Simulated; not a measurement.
**EuGe2: which magnetic order is lowest**

Aim: find out whether EuGe2 carries moments, and which collinear order costs least.

Main program and level: unnamed code; PBEsol with U = 6 eV on Eu f; plane-wave spin-polarised DFT, collinear, default PAW files, self-consistent single point.

In doubt: couplings from runs with rigid moments are approximate, which bears on exchange couplings and what follows from them.

**1. Starting point**

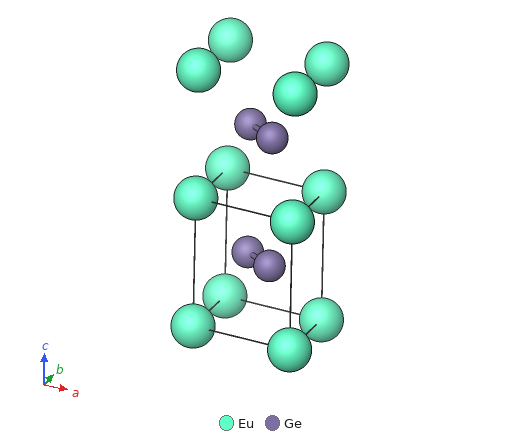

The starting structure, seen slightly off an axis (europium green, germanium purple). 1×1×2 cells are drawn. Some periodic images of atoms are drawn too.

**2. Start 1: ferro +**

The first start has every moment pointing the same way.

Input file input.yaml:

```yaml
crystal:
  lattice:
    - [4.3582518841, 0.0, 0.0]
    - [-2.179125942, 3.7743568477, 0.0]
    - [0.0, 0.0, 4.29062733]
  atoms:
    - { symbol: Eu, position: [0.0, 0.0, 0.0], spin: 7.0 }
    - { symbol: Ge, position: [0.66666667, 0.33333333, 0.51573293] }
    - { symbol: Ge, position: [0.33333333, 0.66666667, 0.48426707] }
magnetization:
  spin_polarized: true
kpoints:
  mp_grid: { grid: [10, 10, 10] }
hamiltonian:
  xc: pbesol
  hubbard: { sites: [{ species: Eu, l: f, u_eff: 6.0 }] }
scf:
  occupations: { method: fermi_dirac, width: 0.05 }
  lower_state_search: "off"
checkpoint:
  write: ground.run
  compress: false
  write_wavefunctions: false
  write_every: 100000
```

Command:

```sh
dft run input.yaml --threads 2 --pin off --max-ram 5120MiB --backend cpu --events-out ev --progress --plain --runs-dir out
```

Numbers of over 12 decimals in the logs are rounded to 6 here.

Output:

```text
Eu: projections on atomic orbitals take those of the free atom [Kr 4d10] 4f7 5s2 5p6 5d0 6s2, of charge +0.00 (hamiltonian.pseudopotentials.projection_atoms); the dataset's partial waves leave at most 1.0e-3 of an orbital's norm unspanned inside its sphere
Ge: projections on atomic orbitals take those of the free atom [Ar] 3d10 4s2 4p2, of charge +0.00 (hamiltonian.pseudopotentials.projection_atoms); the dataset's partial waves leave at most 1.2e-6 of an orbital's norm unspanned inside its sphere
Engine: dft, aarch64-unknown-linux-gnu
Pseudopotentials: kind: paw
Pseudopotential: Eu, paw, valence charge 17, recommended cutoff 420 eV (normal), Eu.paw
Pseudopotential: Ge, paw, valence charge 14, recommended cutoff 420 eV (normal), Ge.paw
Functional definition: PBEsol
  exchange = pbesol_x
  correlation = pbesol_c
Crystal: 3 atoms, lattice volume = 70.579 Å³
Basis set: ecut = 420 eV, 1377 PW (Γ)
Bands: 32, of which v1, the nominal top of the filled ones, is band 23 counted from 1 (22 counted from 0)
Symmetry: 12 space group operations
Space group: P-3m1 (ITA 164), of the structure as read, at distance tolerance 4.1e-5 Å
Magnetic group: BNS 164.85 (UNI 1315), of the structure as read, at distance tolerance 4.1e-5 Å
k-points: 116 of 1000
Non-local potential: Eu, projectors of the file, l = 0: 3, l = 1: 2, l = 2: 2, l = 3: 3
Non-local potential: Ge, projectors of the file, l = 0: 2, l = 1: 2, l = 2: 3, l = 3: 1
PAW form: soft (Blöchl's): semilocal exchange-correlation on the pseudo side does not see the compensation charge
PAW frozen core: Eu, regenerated for the run's functional, and the local potential with it (the file was generated under x = pbe(κ = 0.804, μ = 0.219515), c = pbe(β = 0.066725))
PAW frozen core: Ge, regenerated for the run's functional, and the local potential with it (the file was generated under x = pbe(κ = 0.804, μ = 0.219515), c = pbe(β = 0.066725))
PAW one-centre angular grid: Eu, 590 points (default); XC on 64 Gauss nodes
PAW one-centre angular grid: Ge, 590 points (default); XC on 64 Gauss nodes
Initial density: superposition of atomic densities (chi_scale 0.1, normalization cell)
Starting moments: Σ|m| = 7 μB on 1 of 3 sites
Initial wavefunctions: pseudopotential atomic-orbital guess
Functional: x = pbesol(κ = 0.804, μ = 0.123457), c = pbesol(β = 0.046)
SCF iter   1: F=—  HF=-17170.845516 eV  |F-HF|=—  |Δ(HF+E_count)|=         —  Δρ=2.42e-1 (↑2.42e-1 ↓1.84e-1)  dr2=2.45e0  dr2_m=2.93e1  M=7.408 μB ∫|m|=7.461 μB  β_m=1.00  ethr=3.10e-3  ⟨swp⟩=6.4  Hψ=30083  notcnv=0  defer=16
preconditioner: auto → Kerker (q_TF=auto, 2.531 Å⁻¹)  [metal: Δε(μ)=0.010 eV  Ē_g=19.267 eV  σ=0.050 eV  W_gap=0.05  n_scr=20 (ndim 8)  ℏωp=29.0 eV  f_vac=0.000  D(μ)=1.57/eV (n_scr^D=8)]
spin=Collinear: Kerker preconditioning applied to the charge; magnetization (m = ρ↑ − ρ↓) channel mixes plain (no charge-response kernel on spin).
SCF iter   2: F=—  HF=-17163.302152 eV  |F-HF|=—  |Δ(HF+E_count)|=    7.54e0  Δρ=4.19e-2 (↑4.19e-2 ↓1.95e-2)  dr2=5.49e-1  dr2_m=5.42e-1  M=7.173 μB ∫|m|=7.259 μB  β_m=1.00  ethr=3.10e-3  ⟨swp⟩=3.1  Hψ=19774  notcnv=0  defer=550
SCF iter   3: F=—  HF=-17167.645392 eV  |F-HF|=—  |Δ(HF+E_count)|=    4.34e0  Δρ=9.86e-3 (↑9.86e-3 ↓6.59e-3)  dr2=1.51e-1  dr2_m=9.32e-3  M=7.095 μB ∫|m|=7.175 μB  β_m=1.00  ethr=1.22e-3  ⟨swp⟩=3.5  Hψ=17993  notcnv=0  defer=735
SCF iter   4: F=—  HF=-17169.155862 eV  |F-HF|=—  |Δ(HF+E_count)|=    1.51e0  Δρ=9.71e-3 (↑9.71e-3 ↓1.83e-3)  dr2=4.05e-2  dr2_m=1.67e-2  M=7.053 μB ∫|m|=7.132 μB  β_m=0.30  ethr=3.35e-4  ⟨swp⟩=4.0  Hψ=15479  notcnv=0  defer=738
SCF iter   5: F=—  HF=-17171.461671 eV  |F-HF|=—  |Δ(HF+E_count)|=    2.31e0  Δρ=5.43e-3 (↑4.59e-3 ↓5.43e-3)  dr2=5.62e-2  dr2_m=1.51e-3  M=7.078 μB ∫|m|=7.154 μB  β_m=1.00  ethr=9.00e-5  ⟨swp⟩=3.7  Hψ=19892  notcnv=0  defer=740
SCF iter   6: F=—  HF=-17172.185318 eV  |F-HF|=—  |Δ(HF+E_count)|=   7.24e-1  Δρ=2.37e-3 (↑1.23e-3 ↓2.37e-3)  dr2=4.58e-3  dr2_m=5.26e-4  M=7.059 μB ∫|m|=7.136 μB  β_m=1.00  ethr=9.00e-5  ⟨swp⟩=2.9  Hψ=14396  notcnv=0  defer=727
SCF iter   7: F=—  HF=-17172.508820 eV  |F-HF|=—  |Δ(HF+E_count)|=   3.24e-1  Δρ=1.22e-3 (↑6.58e-4 ↓1.22e-3)  dr2=3.98e-4  dr2_m=4.35e-4  M=7.055 μB ∫|m|=7.133 μB  β_m=1.00  ethr=1.02e-5  ⟨swp⟩=2.5  Hψ=15158  notcnv=0  defer=719
SCF iter   8: F=—  HF=-17172.633157 eV  |F-HF|=—  |Δ(HF+E_count)|=   1.24e-1  Δρ=7.45e-4 (↑7.45e-4 ↓6.72e-4)  dr2=6.21e-4  dr2_m=7.59e-5  M=7.057 μB ∫|m|=7.136 μB  β_m=0.30  ethr=8.85e-7  ⟨swp⟩=2.5  Hψ=14697  notcnv=0  defer=719
Mixer restart at iter 8: flushing history
spin-set hold released at iteration 8 (site moments contracting): the magnetisation degrees of freedom join the quasi-Newton model from the next iteration; the mixer history was flushed
SCF iter   9: F=—  HF=-17172.685627 eV  |F-HF|=—  |Δ(HF+E_count)|=   5.25e-2  Δρ=7.88e-4 (↑4.12e-4 ↓7.88e-4)  dr2=2.90e-4  dr2_m=1.38e-4  M=7.056 μB ∫|m|=7.136 μB  β_m=0.63  ethr=8.85e-7  ⟨swp⟩=2.1  Hψ=12682  notcnv=0  defer=719
SCF iter  10: F=—  HF=-17172.737950 eV  |F-HF|=—  |Δ(HF+E_count)|=   5.23e-2  Δρ=4.38e-4 (↑2.90e-4 ↓4.38e-4)  dr2=3.15e-5  dr2_m=8.29e-5  M=7.055 μB ∫|m|=7.135 μB  β_m=0.76  ethr=6.44e-7  ⟨swp⟩=3.0  Hψ=17099  notcnv=0  defer=719
SCF iter  11: F=—  HF=-17172.738092 eV  |F-HF|=—  |Δ(HF+E_count)|=   1.42e-4  Δρ=3.89e-4 (↑3.89e-4 ↓1.07e-4)  dr2=4.65e-5  dr2_m=3.91e-5  M=7.054 μB ∫|m|=7.134 μB  β_m=0.73  ethr=7.00e-8  ⟨swp⟩=2.0  Hψ=12301  notcnv=0  defer=717
SCF iter  12: F=—  HF=-17172.738079 eV  |F-HF|=—  |Δ(HF+E_count)|=   1.36e-5  Δρ=4.93e-5 (↑3.41e-5 ↓4.93e-5)  dr2=4.15e-6  dr2_m=3.42e-7  M=7.055 μB ∫|m|=7.135 μB  β_m=0.70  ethr=7.00e-8  ⟨swp⟩=2.0  Hψ=12117  notcnv=0  defer=717
SCF iter  13: F=—  HF=-17172.738077 eV  |F-HF|=—  |Δ(HF+E_count)|=   1.27e-6  Δρ=1.74e-5 (↑1.27e-5 ↓1.74e-5)  dr2=6.87e-7  dr2_m=4.21e-8  M=7.055 μB ∫|m|=7.135 μB  β_m=0.85  ethr=9.22e-9  ⟨swp⟩=1.7  Hψ=9958  notcnv=0  defer=717
SCF iter  14: F=—  HF=-17172.738077 eV  |F-HF|=—  |Δ(HF+E_count)|=   1.20e-7  Δρ=6.16e-6 (↑6.16e-6 ↓6.01e-6)  dr2=1.47e-7  dr2_m=1.73e-9  M=7.055 μB ∫|m|=7.135 μB  β_m=0.75  ethr=1.53e-9  ⟨swp⟩=2.0  Hψ=11164  notcnv=0  defer=717
SCF iter  15: F=-17172.738077 eV  HF=-17172.738077 eV  |F-HF|=1.42e-8  |Δ(HF+E_count)|=   5.19e-8  Δρ=2.35e-6 (↑2.19e-6 ↓2.35e-6)  dr2=2.93e-8  dr2_m=1.47e-10  M=7.055 μB ∫|m|=7.135 μB  ethr=2.22e-10  ⟨swp⟩=10.0  Hψ=28249  notcnv=0
SCF 1 converged in 15 iterations: F = -17172.738077 eV  dr2 = 2.93e-8
  greatest PAW one-centre occupation: 1.000 electrons in one spin orbital (limit 2), on the Eu atom at site 0 (counted from 0), in its partial waves of l = 0
SCF converged after 15 iterations
Magnetization: 7.0551 μB (26.0275 up, 18.9725 down)
Absolute magnetization: 7.1344 μB (∫|ρ↑−ρ↓|, with the PAW one-centre terms)
Spin contamination: 0.0270 ħ² per cell (⟨S²⟩ above its minimum at these occupations)
Per-site moments (μB) at R_I (Å): [(6.903268, 1.346087), (-0.014287, 1.039441), (-0.014287, 1.039441)]
Free energy (F): -17172.738077 eV
Harris-Foulkes:  -17172.738077 eV  (|F-HF|=1.42e-8)
Internal energy: -17172.727270 eV  (E = F + TS)
E sigma→0 (E₀):  -17172.732674 eV
Entropy (-TS):   -0.010807 eV (-3.602 meV/atom)
Fermi energy:    11.019181 eV
--- Per-component energies (eV) ---
  E_band       = -238.110184
  E_kinetic    = 575.609026
  E_local      = -6453.407529  (includes V_loc(G=0)·N_el)
  E_nonlocal   = 1318.245083
  E_hartree    = 2762.150590
  E_xc         = -326.640696
  E_vxc        = -332.797263  (∫ρ·V_xc dr)
  E_hubbard    = 0.190129  (on-site DFT+U / exact-exchange correction)
  E_vhub       = -20.489453  (the Hubbard potential's part of the band-sum identity)
  E_paw        = -10245.638388  (= ΣΔE_a)
  E_vpaw       = -849.565798  (= ΣTr[D̂ρ^β])
  E_aug_tail   = 0.000583  (compensation charges beyond the density's cutoff)
  E_ewald      = -4805.658771
  E_core_change = 2.422704  (= ΣΔE_core)
  E_smearing   = -0.010807  (= −TS)
  E_closure    = -0.000000  (closes the sum)
  Σ components = -17172.738077   (vs F -17172.738077, Δ=0.00e0)
Occupation matrices written to <dir>
```

It took 30 s on 2 threads of Arm Neoverse V1, shared host; peak memory 0.71 GiB; 55 s of CPU time.

Site moment by atom:

```csv
atom,site moment (μB)
Eu1,6.90
Ge2,-0.01
Ge3,-0.01
```

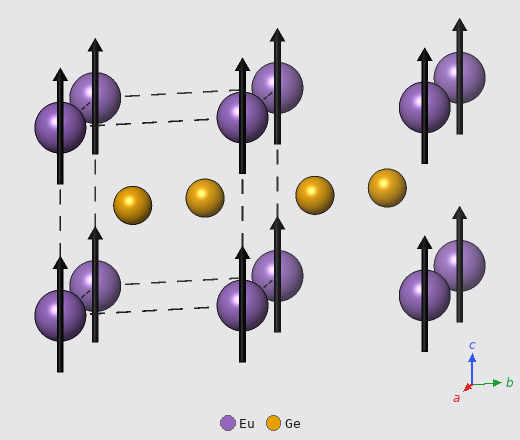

Site moment as arrows, the longest 6.90 μB. Up and down stand for the sign. Arrows give size and sign along the axis of quantisation, drawn up and down the page. 1×2×1 cells are drawn. Some periodic images of atoms are drawn too.

The run ends ferromagnetic, with moments up to 6.90 μB.

**3. Order 2, typed as antiferro q=(0,0,1/2) +−**

Wavevectors q are in fractions of the reciprocal vectors of the first cell as typed.

Now an order with opposed moments, at the same cutoff and smearing.

This order needs a doubled cell of 6 atoms.

input.yaml, the sections that differ from step 2:

```yaml
crystal:
  lattice:
    - [4.3582518841, 0.0, 0.0]
    - [-2.179125942, 3.7743568477, 0.0]
    - [0.0, 0.0, 8.58125466]
  atoms:
    - { symbol: Eu, position: [0.0, 0.0, 0.0], spin: 7.0 }
    - { symbol: Eu, position: [0.0, 0.0, 0.5], spin: -7.0 }
    - { symbol: Ge, position: [0.66666667, 0.33333333, 0.257866465] }
    - { symbol: Ge, position: [0.66666667, 0.33333333, 0.757866465] }
    - { symbol: Ge, position: [0.33333333, 0.66666667, 0.242133535] }
    - { symbol: Ge, position: [0.33333333, 0.66666667, 0.742133535] }
kpoints:
  mp_grid: { grid: [10, 10, 5] }
# magnetization, hamiltonian, scf, checkpoint: as in step 2
```

Output:

```text
[...]
Crystal: 6 atoms, lattice volume = 141.158 Å³
Basis set: ecut = 420 eV, 2771 PW (Γ)
Bands: 63, of which v1, the nominal top of the filled ones, is band 45 counted from 1 (44 counted from 0)
Symmetry: 12 space group operations
[...]
k-points: 58 of 500
[...]
Starting moments: Σ|m| = 14 μB on 2 of 6 sites
Starting magnetic order: antiferromagnet; a translation exchanges its spin sublattices: spin-degenerate at every k-point
[...]
SCF iter   1: F=—  HF=-34341.786924 eV  |F-HF|=—  |Δ(HF+E_count)|=         —  Δρ=2.15e-1 (↑2.15e-1 ↓2.15e-1)  dr2=4.93e0  dr2_m=5.86e1  M=0.000 μB ∫|m|=15.025 μB  β_m=1.00  ethr=3.10e-3  ⟨swp⟩=6.0  Hψ=12850  notcnv=0  defer=92
[...]
SCF iter  15: F=-34345.493681 eV  HF=-34345.493681 eV  |F-HF|=1.80e-8  |Δ(HF+E_count)|=   4.08e-8  Δρ=1.89e-6 (↑1.89e-6 ↓1.89e-6)  dr2=4.17e-8  dr2_m=3.87e-10  M=0.000 μB ∫|m|=14.359 μB  ethr=1.11e-10  ⟨swp⟩=14.6  Hψ=16573  notcnv=0
SCF 1 converged in 15 iterations: F = -34345.493681 eV  dr2 = 4.17e-8
[...]
SCF converged after 15 iterations
Magnetization: 0.0000 μB (45.0000 up, 45.0000 down)
Absolute magnetization: 14.3591 μB (∫|ρ↑−ρ↓|, with the PAW one-centre terms)
[...]
Per-site moments (μB) at R_I (Å): [(6.916841, 1.346087), (-6.916841, 1.346087), (-0.00296827, 1.039441), (0.00296827, 1.039441), (0.00296827, 1.039441), (-0.00296827, 1.039441)]
Free energy (F): -34345.493681 eV
[...]
Internal energy: -34345.470741 eV  (E = F + TS)
E sigma→0 (E₀):  -34345.482211 eV
Entropy (-TS):   -0.022940 eV (-3.823 meV/atom)
Fermi energy:    11.001303 eV
[...]
Occupation matrices written to <dir>
```

It took 33 s on 2 threads; peak memory 1.1 GiB; 65 s of CPU time.

Site moment by atom:

```csv
atom,site moment (μB)
Eu1,6.92
Eu2,-6.92
Ge3,0.00
Ge4,0.00
Ge5,0.00
Ge6,0.00
```

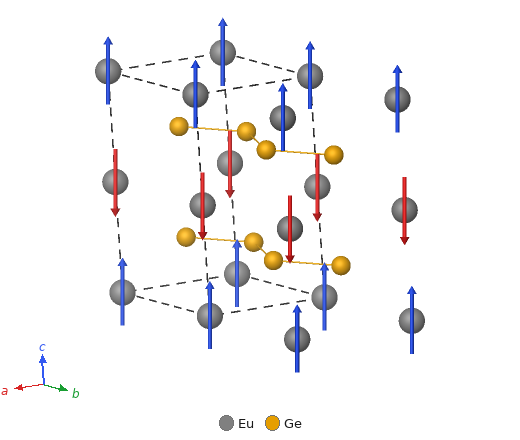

Site moment as arrows, the longest 6.92 μB. Up and down stand for the sign. Arrows give size and sign along the axis of quantisation, drawn up and down the page. The two directions have two colours. 1×2×1 cells are drawn. Some periodic images of atoms are drawn too.

The run ends antiferromagnetic, with moments up to 6.92 μB, 2.92 meV an atom below the first run in free energy.

**4. Run 3 (antiferro q=(0,1/2,1/2) +−)**

A self-consistent run from these starting moments shows which magnetic state they lead to.

The cell is doubled to 6 atoms to hold this order.

This run holds the same structure in another cell (b 4.358 → 8.717 Å, c 8.581 → 6.116 Å, α 90.0 → 44.6°, β 90.0 → 110.9°).

input.yaml, the sections that differ from step 3:

```yaml
crystal:
  lattice:
    - [4.3582518841, 0.0, 0.0]
    - [-4.358251884, 7.5487136954, 0.0]
    - [-2.179125942, 3.7743568477, 4.29062733]
  atoms:
    - { symbol: Eu, position: [0.0, 0.0, 0.0], spin: 7.0 }
    - { symbol: Eu, position: [0.0, 0.5, 0.0], spin: -7.0 }
    - { symbol: Ge, position: [0.66666667, 0.9088002, 0.51573293] }
    - { symbol: Ge, position: [0.66666667, 0.4088002, 0.51573293] }
    - { symbol: Ge, position: [0.33333333, 0.0911998, 0.48426707] }
    - { symbol: Ge, position: [0.33333333, 0.5911998, 0.48426707] }
kpoints:
  mp_grid: { grid: [10, 5, 10] }
# magnetization, hamiltonian, scf, checkpoint: as in step 3
```

Output:

```text
[...]
Crystal: 6 atoms, lattice volume = 141.158 Å³
Basis set: ecut = 420 eV, 2773 PW (Γ)
Bands: 63, of which v1, the nominal top of the filled ones, is band 45 counted from 1 (44 counted from 0)
Symmetry: 4 space group operations
[...]
k-points: 141 of 500
[...]
Starting moments: Σ|m| = 14 μB on 2 of 6 sites
[...]
Per-site moments (μB) at R_I (Å): [(6.912443, 1.346087), (-6.912443, 1.346087), (-0.00127557, 1.039441), (0.00127557, 1.039441), (-0.00127557, 1.039441), (0.00127557, 1.039441)]
Free energy (F): -34345.483493 eV
[...]
Internal energy: -34345.462428 eV  (E = F + TS)
E sigma→0 (E₀):  -34345.472961 eV
Entropy (-TS):   -0.021065 eV (-3.511 meV/atom)
Fermi energy:    11.023785 eV
[...]
Occupation matrices written to <dir>
[key lines of the parts left out:]
SCF converged after 15 iterations
Magnetization: 0.0000 μB (45.0000 up, 45.0000 down)
```

Run time: 77 s. Hardware: 2 threads; peak memory 1.9 GiB; 2.5 min of CPU time.

Site moment by atom:

```csv
atom,site moment (μB)
Eu1,6.91
Eu2,-6.91
Ge3,0.00
Ge4,0.00
Ge5,0.00
Ge6,0.00
```

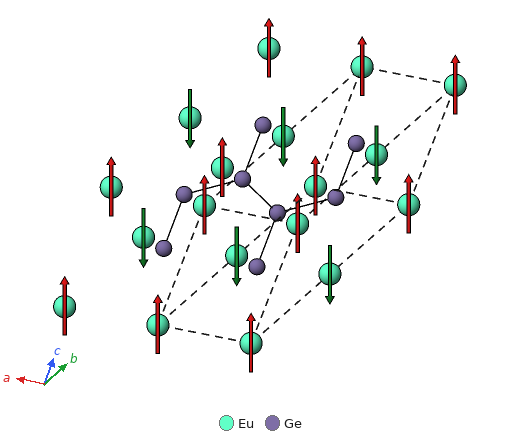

Site moment as arrows, the longest 6.91 μB. Up and down stand for the sign. Arrows give size and sign along the axis of quantisation, drawn up and down the page. The two directions have two colours. 2×1×1 cells are drawn. Some periodic images of atoms are drawn too.

The run ends antiferromagnetic, with moments up to 6.91 μB, 1.22 meV an atom below the first run in free energy.

**5. Order 4, typed as antiferro q=(0,1/2,0) +−**

The density is converged from the given moments; the state reached depends on that start.

This order needs a doubled cell of 6 atoms.

This run holds the same structure in another cell (c 6.116 → 4.291 Å, α 44.6 → 90.0°, β 110.9 → 90.0°).

input.yaml, the sections that differ from step 4:

```yaml
crystal:
  lattice:
    - [4.3582518841, 0.0, 0.0]
    - [-4.358251884, 7.5487136954, 0.0]
    - [0.0, 0.0, 4.29062733]
  atoms:
    - { symbol: Eu, position: [0.0, 0.0, 0.0], spin: 7.0 }
    - { symbol: Eu, position: [0.0, 0.5, 0.0], spin: -7.0 }
    - { symbol: Ge, position: [0.66666667, 0.166666665, 0.51573293] }
    - { symbol: Ge, position: [0.66666667, 0.666666665, 0.51573293] }
    - { symbol: Ge, position: [0.33333333, 0.333333335, 0.48426707] }
    - { symbol: Ge, position: [0.33333333, 0.833333335, 0.48426707] }
# magnetization, kpoints, hamiltonian, scf, checkpoint: as in step 4
```

Output:

```text
[...]
Crystal: 6 atoms, lattice volume = 141.158 Å³
Basis set: ecut = 420 eV, 2749 PW (Γ)
Bands: 63, of which v1, the nominal top of the filled ones, is band 45 counted from 1 (44 counted from 0)
Symmetry: 4 space group operations
[...]
k-points: 156 of 500
[...]
Starting moments: Σ|m| = 14 μB on 2 of 6 sites
[...]
Per-site moments (μB) at R_I (Å): [(6.918452, 1.346087), (-6.918452, 1.346087), (-0.00537433, 1.039441), (0.00537433, 1.039441), (0.00537433, 1.039441), (-0.00537433, 1.039441)]
Free energy (F): -34345.489026 eV
[...]
Internal energy: -34345.467936 eV  (E = F + TS)
E sigma→0 (E₀):  -34345.478481 eV
Entropy (-TS):   -0.021090 eV (-3.515 meV/atom)
Fermi energy:    11.019726 eV
[...]
Occupation matrices written to <dir>
[key lines of the parts left out:]
SCF converged after 15 iterations
Magnetization: 0.0000 μB (45.0000 up, 45.0000 down)
```

Elapsed: 88 s, on 2 threads; peak memory 2.1 GiB.

The run ends antiferromagnetic, with moments up to 6.92 μB, 2.15 meV an atom below the first run in free energy.

**6. Energies of the orders**

Lowest of the starts tried; no proof of the ground state. The states reached:

```csv
typed order,final state,order kept,energy over the lowest (meV an atom),energy (meV a magnetic atom),largest moment (μB),net moment (μB a cell),atoms
"antiferro q=(0,0,1/2) +-",antiferromagnetic,yes,0,0,6.917,0,6
"antiferro q=(0,1/2,0) +-",antiferromagnetic,yes,0.776,2.327,6.918,0,6
"antiferro q=(0,1/2,1/2) +-",antiferromagnetic,yes,1.698,5.094,6.912,0,6
ferro +,ferromagnetic,yes,2.921,8.763,6.903,7.055,3
```

**7. Check by the couplings**

Couplings from a run on the lowest state (rigid moments), the nearest shells, then any above a tenth of the largest J:

```csv
pair,distance (Å),mean J (meV),range within the shell (meV)
Eu–Eu,4.29,-0.240,0
Eu–Eu,4.36,-0.0613,0
Eu–Eu,6.12,-0.218,0
Eu–Eu,7.55,0.136,0
Eu–Eu,8.58,0.0257,0
Eu–Eu,8.68,-0.0929,0.038
Eu–Eu,8.72,0.0988,0
Eu–Eu,9.62,-0.00143,0
```

With E = −Σ J e·e over ordered pairs, summed pair by pair out to 11.43 Å, the orders cost (meV a magnetic atom):

```csv
typed order,self-consistent,from the couplings
"antiferro q=(0,0,1/2) +-",0.0,0.0
"antiferro q=(0,1/2,0) +-",2.3,3.9
"antiferro q=(0,1/2,1/2) +-",5.1,5.6
ferro +,8.8,8.3
```

**8. Outcome**

```yaml
lowest_state_found: antiferromagnetic (typed antiferro q=(0,0,1/2) +−)
largest_site_moment_in_that_state: 6.92 μB
net_moment_a_cell_in_that_state: 0 μB
next_state: antiferromagnetic, 2.33 meV a magnetic atom higher
```

Of the runs that finished, the antiferromagnetic state from the start «antiferro q=(0,0,1/2) +−» lies lowest, with moments up to 6.92 μB, 2.3 meV a magnetic atom below the next, another antiferromagnetic state. The moments on Eu change by no more than 1 % between the orders, so they keep their size. The couplings rank the orders as the self-consistent runs do; the largest miss is 1.58 meV, on an order at 2.33 meV. These are free energies at a smearing of 0.05 eV; extrapolated to zero width the step to the next state is 1.86 meV a magnetic atom.

To bear in mind: Only free energies at a smearing of 0.05 eV are compared; with states at the Fermi level the differences shift at zero width. Only 4 distinct end states were reached, which is no proof of the ground state: further patterns and wavevectors are not in the ranking. The cell is a computed entry of a database, at its computed volume; whether it is the phase that this substance takes at low temperature was not checked, so the results belong to this structure alone. The program's own search for lower states was off in the run that this rests on. The 4f shell is half filled, so it carries no orbital moment to first order.

[Logs and program files are shortened in this print: banners, set-up blocks, solver, clock and traceback lines can be left out without a mark of their own.]

[Logs are printed without paths, hosts, clocks, repeated set-up lines and the standing remarks that a program may print on its own settings, such as how far it seeks lower states.]

[Hosts, paths, dates, database ids (printed as entryN), source tags and the programs' standing remarks are cut or masked in the printed files.]

[Where a cell is said to come from a database of computed structures, the database is the Materials Project.]
